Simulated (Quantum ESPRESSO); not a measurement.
# Electronic density of states of 1T-SnSe₂ monolayer

1T-SnSe₂ monolayer; a = 3.829 Å in the plane. Computed with PBE in Quantum ESPRESSO (a plane-wave cutoff of 544 eV and 12 × 12 × 1 k-points). The curves are smoothed (Gaussian, σ = 0.13 eV). Zero is the top of the valence band.

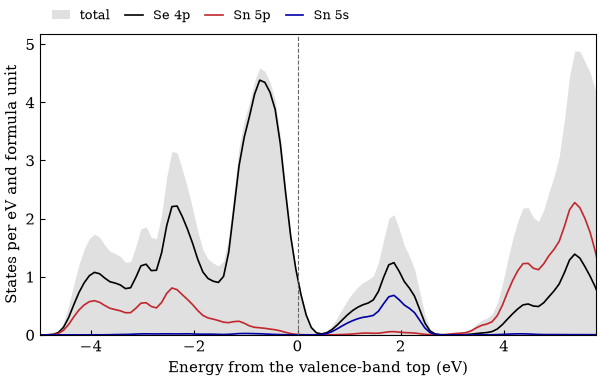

**What are the highest filled states made of?** Nearly all Se 4p (96 %), counted over the uppermost 1 eV.

**Where in the plot is the highest peak of filled states, and what makes it?** Near −0.7 eV; nearly all Se 4p (96 %).

**What are the lowest empty states made of?** A mix of Se 4p (59 %) and Sn 5s (33 %), counted over 1.5 eV from the edge.

PBE as a rule gives too small a gap. The run has no spin–orbit coupling, which matters for Se and Sn.

Wall times in the study that this comes from, which may hold more runs than are used here (PBE, SnSe2, 3 atoms, k-mesh 12×12×1, cutoff 544.2 eV), all on 8 MPI ranks of AMD EPYC 9B14 (Zen 4), shared host:

| program | run | wall time |
| --- | --- | --- |
| Quantum ESPRESSO's pw.x | SCF | 12 s |
| Quantum ESPRESSO's projwfc.x | projections | 1.4 s |

Each time is that of one step. Some steps read the files of earlier runs, which need not all be listed here.

[This study's Quantum ESPRESSO runs used version 7.5.]
